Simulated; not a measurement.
# The complex V_O-Pb_Li in Li2O (Fm-3m) at charge −1, part 2 of 2

Wanted: the geometry of V_O-Pb_Li at charge −1 in Li2O (Fm-3m), and the states that it brings. We take a cell of 81 host atoms with 1 site emptied and Pb put on another atom's site.

Plane-wave PAW DFT, PBEsol; relaxation and single points of a defect supercell at fixed charge in a uniform background.

So far: Set-up; Relaxing the atoms, PBEsol.

## 2. Relaxing the atoms, PBEsol (continued)

Level of this step: plane-wave PAW DFT, PBEsol; relaxation of all atoms of a defect supercell at fixed charge in a uniform background; PAW set soft_1.

The steps of the relaxation:

| step | energy less that of the first step (eV) | largest force component (eV/Å) |
| --- | --- | --- |
| 1 | 0.0000 | 5.7289 |
| 2 | -4.2667 | 2.8144 |
| 3 | -6.1212 | 1.1305 |
| 4 | -6.9460 | 0.3695 |
| 5 | -7.4028 | 0.2452 |
| 6 | -7.6298 | 0.2219 |
| 7 | -7.6714 | 0.1149 |
| 8 | -7.6756 | 0.0381 |
| 9 | -7.6762 | 0.0108 |
| 10 | -7.6763 | 0.0105 |
| 11 | -7.6764 | 0.0044 |
| 12 | -7.6764 | 0.0046 |
| 13 | -7.6768 | 0.0170 |
| 14 | -7.6778 | 0.0352 |
| 15 | -7.6795 | 0.0540 |
| 16 | -7.4611 | 0.6375 |
| 17 | -7.6825 | 0.0332 |
| 18 | -7.6860 | 0.0418 |
| 19 | -7.6702 | 0.1572 |
| 20 | -7.6888 | 0.0235 |
| 21 | -7.6895 | 0.0270 |
| 22 | -7.6901 | 0.0072 |

Relaxation steps 16, 19 were tried and not accepted.

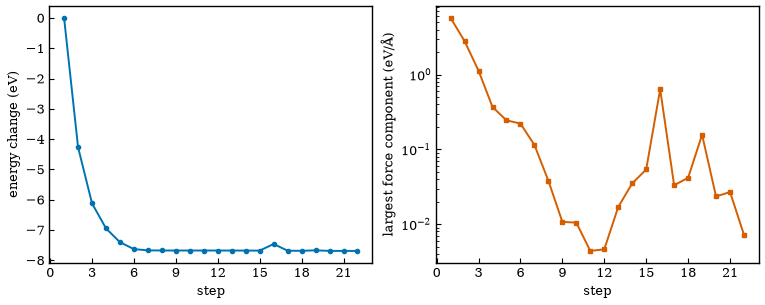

Energy and largest force along the relaxation.

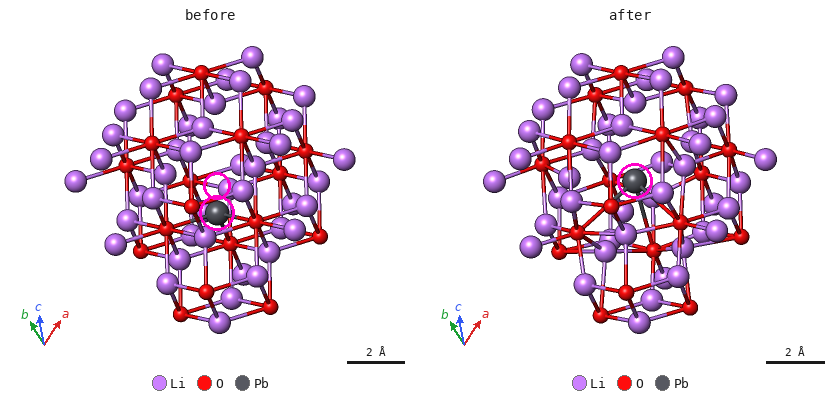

Before and after: the atoms that start within 5 Å of the centre. Pb31, which moves most, is ringed if it is among them. A ring with no atom in it marks the empty centre.

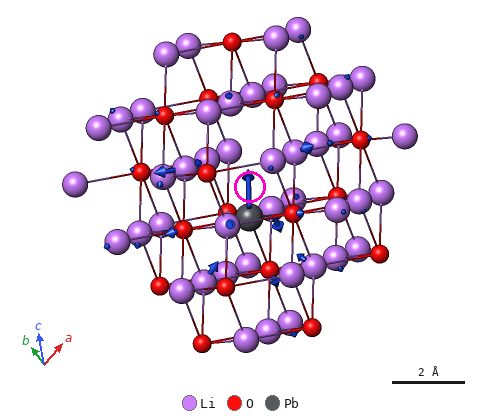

Displacements in the relaxation from the typed sites near the centre, exaggerated, the mean shift taken out; the longest in the cell stands for 1.17 Å. A ring marks the centre wherever it is empty.

The atoms that moved most (Å, from the sites as typed, ahead of the random displacement, the mean shift of all atoms taken out):

| atom | dx | dy | dz | length |
| --- | --- | --- | --- | --- |
| Pb31 | 0.705 | 0.608 | 0.705 | 1.168 |
| Li44 | 0.353 | -0.326 | -0.319 | 0.577 |
| Li68 | -0.319 | -0.325 | 0.354 | 0.577 |
| Li62 | -0.225 | 0.344 | -0.225 | 0.468 |
| Li41 | 0.009 | 0.397 | 0.008 | 0.398 |
| O45 | 0.161 | -0.194 | -0.252 | 0.356 |
| O69 | -0.251 | -0.193 | 0.161 | 0.355 |
| Li35 | 0.018 | -0.013 | 0.285 | 0.286 |

The largest force component ends at 0.0072 eV/Å, within the tolerance of 0.02 eV/Å. The energy fell by 7.69 eV, counted from the randomly displaced start.

Neighbours of the ideal centre at the end:

| atom | distance (Å) |
| --- | --- |
| Pb31 | 0.188 |
| Li62 | 2.349 |
| Li44 | 2.425 |
| Li68 | 2.426 |
| Li41 | 2.592 |
| Li34 | 2.628 |
| Li58 | 2.628 |
| Li40 | 2.673 |
| Li35 | 2.702 |
| Li59 | 2.703 |
| O63 | 2.719 |

## 3. Single point on the relaxed structure

The relaxed structure is kept and the sampling changed to a 2×2×2 shifted mesh. This run also reports how far each state near the gap is spread, and the spin density at the nuclei.

The sampling is now a 2×2×2 shifted mesh.

File qm1_M2.point/input.yaml:

```yaml
crystal:
  checkpoint: "../qm1_M2.relax.run"
  host: checkpoint
total_charge: -1
basis:
  ecutwfc: 420
  xc_grid: 2
hamiltonian:
  xc: pbesol
  pseudopotentials: { kind: paw, paw: { folder: soft_1 }, xc_functional: pbe }
kpoints:
  mp_grid: { grid: [2, 2, 2], shift: [0.5, 0.5, 0.5] }
magnetization:
  spin_polarized: true
  initial_magnetization: 2
  spin_locking: { lock_magnetization: hard }
scf:
  occupations: { method: fermi_dirac, width: 0.01 }
  max_iter: 60
output:
  forces: true
  eigenvalues: true
  charged_corrections:
    epsilon: 2.94
    static_epsilon: 7.44
    defect_position: [0.625, 0.291667, 0.625]
  eigenstates: { localisation: true }
  populations: true
  efg: {}
  band_densities: [{ bands: [v1, v1] }, { bands: [c1, c1] }]
  write_density: true
  write_potential: true
  volumetric_format: npy
  elf: true
checkpoint:
  read: "../qm1_M2.relax.run"
  write: "../qm1_M2.point.run"
  compress: false
  write_wavefunctions: false
  write_every: 100000
```

Command:

```bash
$ dft run input.yaml --threads 4 --pin off --max-ram 7536MiB --backend cpu --events-out ev --progress --plain --runs-dir out
```

Numbers of over 12 decimals in the logs are rounded to 6 here.

Log:

```text
[...]
crystal.checkpoint: the structure is that of <dir>, a `relax` run, at its step 22: its result, under pbesol at a charge of -1 e; 80 atoms read, 0 with a starting moment; crystal.structure_sha256 for this input is
Pb: output.efg is read without spin–orbit coupling, which moves field gradients at and beside such atoms by some per cent and up to a factor of two; PAW files take it under magnetization.noncollinear and magnetization.spin_orbit
[...]
Crystal: 80 atoms, lattice volume = 647.690 Å³
Basis set: ecut = 420 eV, 12627 PW (Γ), exchange–correlation on 144×144×144 points (8 copies of the dense FFT grid, shifted against one another)
Bands: 246, of which v1, the nominal top of the filled ones, is band 165 counted from 1 (164 counted from 0)
Symmetry: 1 space group operations
[...]
k-points: 4 of 8 (time reversal used)
[...]
Stability of the state it starts from, as read at its close in the collinear treatment: not read negative (Ritz values of 1 − χ₀K, real part plus size of imaginary part, from 0.92 to 1.1, by its mixing steps under no symmetry); [...]
Starting moments: Σ|m| = 2 μB on 80 of 80 sites; this step starts from the density that it was given
[...]
iter 1 solved again at ethr=8.44e-6 eV; its pass at ethr=3.10e-3 eV (dr2=2.79e-2 eV) is discarded
[...]
SCF iter   9: F=-37164.396888 eV  HF=-37164.396888 eV  |F-HF|=1.46e-11  |Δ(HF+E_count)|=   1.48e-8  Δρ=4.62e-7 (↑4.62e-7 ↓3.44e-7)  dr2=2.01e-9  dr2_m=4.88e-10  M=2.000 μB ∫|m|=2.073 μB  ethr=2.76e-11  ⟨swp⟩=6.4  Hψ=7571  notcnv=0
SCF 1 converged in 9 iterations: F = -37164.396888 eV  dr2 = 2.01e-9
[...]
SCF converged after 9 iterations
[...]
Magnetization: 2.0000 μB (166.0000 up, 164.0000 down)
Absolute magnetization: 2.0832 μB (∫|ρ↑−ρ↓|, with the PAW one-centre terms)
[...]
Per-site moments (μB) at R_I (Å): [(0.00140895, 0.793706), (9.613512594284925e-5, 0.793109), (0.000390341, 0.791872), [... 77 left out ...]
Free energy (F): -37164.396888 eV
[...]
Internal energy: -37164.396887 eV  (E = F + TS)
E sigma→0 (E₀):  -37164.396888 eV
Entropy (-TS):   -0.000001 eV (-0.000 meV/atom)
Fermi energy:    6.793162 (↑ 7.463668, ↓ 6.793162) eV
[...]
--- Forces (eV/Å), atoms counted from 1 ---
  atom   1  Li     0.00450784    -0.00616799     0.00443912
  atom   2  Li    -0.01743887     0.00402219    -0.01730814
  [... 28 atoms left out ...]
  atom  31  Pb     0.08557964     0.04968826     0.08717420
  [... 2 atoms left out ...]
  atom  34  Li    -0.02503445     0.00263922    -0.05214364
  atom  35  Li    -0.00634455     0.01770213    -0.05850914
  [... 4 atoms left out ...]
  atom  40  Li    -0.02315541    -0.07068528    -0.02353887
  atom  41  Li     0.02597649    -0.05170521     0.02642745
  [... 2 atoms left out ...]
  atom  44  Li     0.00696357    -0.03128329     0.02244747
  [... 13 atoms left out ...]
  atom  58  Li    -0.05280368     0.00286652    -0.02535887
  atom  59  Li    -0.05706501     0.01788736    -0.00583693
  [... 2 atoms left out ...]
  atom  62  Li    -0.01220235    -0.01707738    -0.01213450
  [... 5 atoms left out ...]
  atom  68  Li     0.02204240    -0.03189105     0.00489965
  [... 12 atoms left out ...]
  max |Σ_I F_I| component: 3.12e-6 eV/Å
--- PAW observables at the nuclei: V_zz in 10²¹ V/m², potentials from the cell's mean, atoms counted from 1 ---
  [... 60 lines on atoms farther from the defect left out ...]
  atom  31  Pb V_zz =  -106.536798   η = 0.0951   by run symmetry: allowed
            electrostatic potential = -17488.172938 V   contact ρ = 20222372.873995 e/Å³   contact ρ_s (e/Å³): all electrons +1.163115, valence +1.556467
  [... 4 lines on atoms farther from the defect left out ...]
  atom  34  Li V_zz =    +0.144061   η = 0.4023   by run symmetry: allowed
[...]
atom  35  Li V_zz =    -0.249562   η = 0.8110   by run symmetry: allowed
[...]
atom  40  Li V_zz =    +0.247300   η = 0.0088   by run symmetry: allowed
[...]
atom  41  Li V_zz =    +0.276252   η = 0.7707   by run symmetry: allowed
[...]
atom  44  Li V_zz =    +0.301935   η = 0.2853   by run symmetry: allowed
[...]
atom  58  Li V_zz =    +0.143132   η = 0.4084   by run symmetry: allowed
[...]
atom  59  Li V_zz =    -0.248674   η = 0.8116   by run symmetry: allowed
[...]
atom  62  Li V_zz =    -0.173857   η = 0.9614   by run symmetry: allowed
[...]
atom  68  Li V_zz =    +0.302694   η = 0.2911   by run symmetry: allowed
[...]
--- Charged-cell corrections in eV (Makov–Payne, q = -1.000 e, ε = 2.940 of the electrons, 7.440 with the ions) ---
[...]
E_corr1          = +0.817507  (monopole, q²α_M/2εL)
  F Makov-Payne    = n/a  (the rows are of the electrons' constant alone; dft place-levels tells what screens the charge)
[...]
--- Band table (eV; the first three rows and the last of 8) ---
[...]
[... further k-points left out ...]
--- Löwdin populations: 80 sites ---
  site symbol       q [e]    m [muB]
     0     Li      2.2851     0.0005
     1     Li      2.2830     0.0002
  [... 28 atoms left out ...]
    30     Pb     15.2582     1.3113
  [... 2 atoms left out ...]
    33     Li      2.3075     0.0173
    34     Li      2.2826     0.0061
  [... 4 atoms left out ...]
    39     Li      2.2946     0.0308
    40     Li      2.2889    -0.0006
  [... 2 atoms left out ...]
    43     Li      2.2844     0.0157
  [... 13 atoms left out ...]
    57     Li      2.3076     0.0170
    58     Li      2.2826     0.0061
  [... 2 atoms left out ...]
    61     Li      2.2935     0.0064
  [... 5 atoms left out ...]
    67     Li      2.2843     0.0158
  [... 12 atoms left out ...]
  spilling = 0.013281 (of n_electrons = 330.000000)
--- Band densities, each state counted as filled ---
  window                                       electrons  max residual (eV)  cut levels
  bands: [v1, v1]                    1.000000 + 1.000000             4.9e-4           0
  bands: [c1, c1]                    1.000000 + 1.000000             4.3e-4           0
```

Run time: 2.2 min. Hardware: 4 threads of Arm Neoverse V2, shared host; peak memory 3.5 GiB.

Under PBEsol at a 2×2×2 shifted mesh the largest force component on this structure is 0.12 eV/Å, so it isn't at rest in these settings.

States next to the filling edge at the first k-point, on the run's own zero (eigenstates.tsv). The participation number counts the atoms that a state is spread over, of 80; bands count from 0.

| spin | band | energy (eV) | occupation | participation | largest share on | share |
| --- | --- | --- | --- | --- | --- | --- |
| down | 158 | 3.139 | 1.00 | 20.7 | O69 | 0.10 |
| down | 159 | 3.163 | 1.00 | 23.0 | O33 | 0.08 |
| down | 160 | 3.170 | 1.00 | 24.0 | O33 | 0.08 |
| down | 161 | 3.281 | 1.00 | 15.1 | O63 | 0.14 |
| down | 162 | 3.308 | 1.00 | 10.8 | O45 | 0.17 |
| down | 163 | 6.682 | 1.00 | 9.5 | Pb31 | 0.27 |
| down | 164 | 7.061 | 0.00 | 8.6 | Pb31 | 0.28 |
| down | 165 | 7.081 | 0.00 | 8.3 | Pb31 | 0.30 |
| down | 166 | 8.808 | 0.00 | 68.4 | Li32 | 0.02 |
| down | 167 | 8.978 | 0.00 | 71.1 | Li62 | 0.03 |
| down | 168 | 9.012 | 0.00 | 71.5 | Li44 | 0.02 |
| up | 160 | 3.127 | 1.00 | 23.3 | O33 | 0.09 |
| up | 161 | 3.225 | 1.00 | 21.2 | O45 | 0.09 |
| up | 162 | 3.255 | 1.00 | 13.2 | O12 | 0.16 |
| up | 163 | 6.204 | 1.00 | 9.0 | Pb31 | 0.28 |
| up | 164 | 6.205 | 1.00 | 8.9 | Pb31 | 0.28 |
| up | 165 | 6.425 | 1.00 | 9.0 | Pb31 | 0.28 |
| up | 166 | 8.777 | 0.00 | 67.8 | Li41 | 0.03 |
| up | 167 | 8.931 | 0.00 | 71.8 | Li68 | 0.02 |
| up | 168 | 8.940 | 0.00 | 70.5 | Li62 | 0.03 |
| up | 169 | 9.092 | 0.00 | 54.6 | Li41 | 0.05 |
| up | 170 | 9.466 | 0.00 | 55.7 | Li20 | 0.05 |

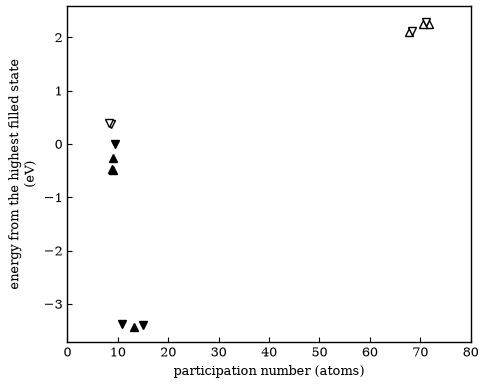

States next to the filling edge at the first k-point: energy against spread. Filled marks are occupied, open marks empty; triangles up and down are the spins.

Under PBEsol at the first k-point of a 2×2×2 shifted mesh, the highest filled state is spin down, spread over 9 of 80 atoms, and the lowest empty one, 0.38 eV above it, is spin down, spread over 9 of 80 atoms.

Valence electrons by atom (Löwdin), nearest atoms first, with the excess over far atoms of the same element, which can also hold differences between inequivalent host sites (the log counts sites from 0):

| atom | distance from the centre (Å) | electrons | excess |
| --- | --- | --- | --- |
| Pb31 | 0.19 | 15.258 | - |
| Li62 | 2.35 | 2.294 | 0.010 |
| Li44 | 2.43 | 2.284 | 0.001 |
| Li68 | 2.43 | 2.284 | 0.001 |
| Li41 | 2.59 | 2.289 | 0.005 |
| Li34 | 2.63 | 2.307 | 0.024 |
| Li58 | 2.63 | 2.308 | 0.024 |
| Li40 | 2.67 | 2.295 | 0.011 |

The largest moments in the atoms' spheres: Pb31 0.20, O63 0.10, O69 0.05, O45 0.05, O39 0.03, O15 0.03 μB.

Contact couplings A = (2/3) μ0 ge μB gN μN ρs / (2S h), for each element's most abundant magnetic isotope:

| atom | isotope | distance from the centre (Å) | contact spin density (e/Å³) | A (MHz) |
| --- | --- | --- | --- | --- |
| Pb31 | 207Pb | 0.19 | 1.16 | 81.7 |
| O63 | 17O | 2.72 | 0.865 | -38.8 |
| Li40 | 7Li | 2.67 | 0.159 | 20.5 |
| O69 | 17O | 2.84 | 0.363 | -16.3 |
| O45 | 17O | 2.84 | 0.357 | -16.0 |
| Li71 | 7Li | 2.98 | 0.103 | 13.3 |
| Li68 | 7Li | 2.43 | 0.0947 | 12.2 |
| Li44 | 7Li | 2.43 | 0.0940 | 12.1 |
| O39 | 17O | 3.47 | 0.252 | -11.3 |
| O15 | 17O | 3.47 | 0.251 | -11.3 |

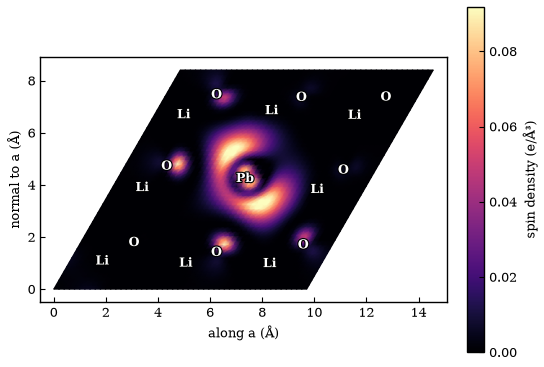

Spin density in the ac plane at fractional y = 0.292, through the centre, with atoms of Li and O and Pb within 0.45 Å of it.

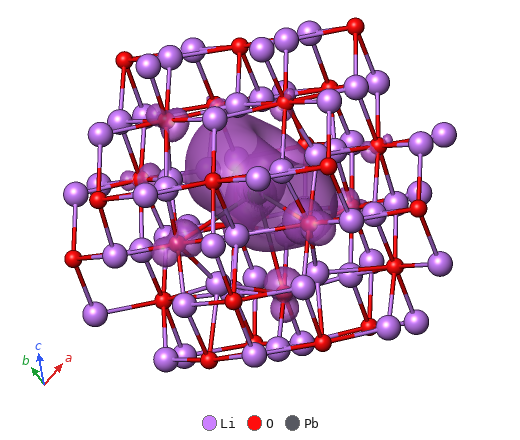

Surface of spin density = 0.021 e/Å³, which holds about 70 % of the integral of its size. Atoms within 5.5 Å of the centre are drawn.

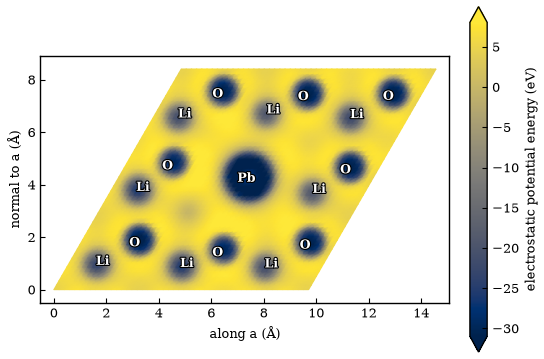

Electrostatic potential energy in the ac plane at fractional y = 0.292, through the centre, with atoms of Li and O and Pb within 0.45 Å of it. With pseudopotentials it is smooth inside the atoms' cores, unlike the true potential.

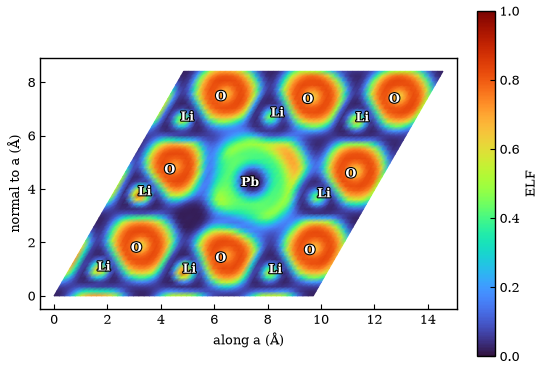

ELF in the ac plane at fractional y = 0.292, through the centre, with atoms of Li and O and Pb within 0.45 Å of it. It is the smooth field of the valence electrons, not physical close to the nuclei.

## 4. Summary of results

| Property | Result |
| --- | --- |
| charge | −1 |
| total moment | 2.00 μB, locked in the input |
| energy gained in the first finished relaxation of this state as set up | 7.69 eV, from the randomly displaced start |
| largest displacement from the ideal sites | 1.17 Å |
| atoms nearest to the centre | Pb 0.19, Li 2.35, Li 2.43, Li 2.43, Li 2.59, Li 2.63, Li 2.63, Li 2.67 Å |
| highest filled state at the first k-point | spin down, spread over 9 of 80 atoms |
| lowest empty state at the first k-point | 0.38 eV above it, spin down, spread over 9 of 80 atoms |
| largest contact hyperfine coupling | 82 MHz (207Pb, Pb31) |

**Reading.** At charge −1 the cell relaxes by 7.69 eV from its start (a figure that depends in part on that start) in its first finished relaxation; after the last one (PBEsol) atoms stand up to 1.17 Å from the ideal sites; at the first k-point the highest filled state is spread over 9 of 80 atoms and the lowest empty one lies 0.38 eV above it. The energy fell by 7.690 eV from the randomly displaced start; against the sites as typed, Pb31 ends farthest off, by 1.17 Å, once the mean shift is taken out. Keep in mind: PBEsol makes the gap too small and tends to spread out bound carriers; spin–orbit coupling, which can matter with heavy atoms, is left out; force components of up to 0.12 eV/Å remain in a run at the final settings.

[Logs are printed without paths, hosts, clocks, repeated set-up lines and the standing remarks that a program may print on its own settings, such as how far it seeks lower states.]

[Hosts, paths, dates, database ids (printed as entryN), source tags and the programs' standing remarks are cut or masked in the printed files.]

[A defect's name tells the site on which it was built; relaxed atoms can leave that site.]

[For some hosts the program warned that the k-mesh of the response run may be too coarse for force constants and the static dielectric constant; such warnings are not shown here.]
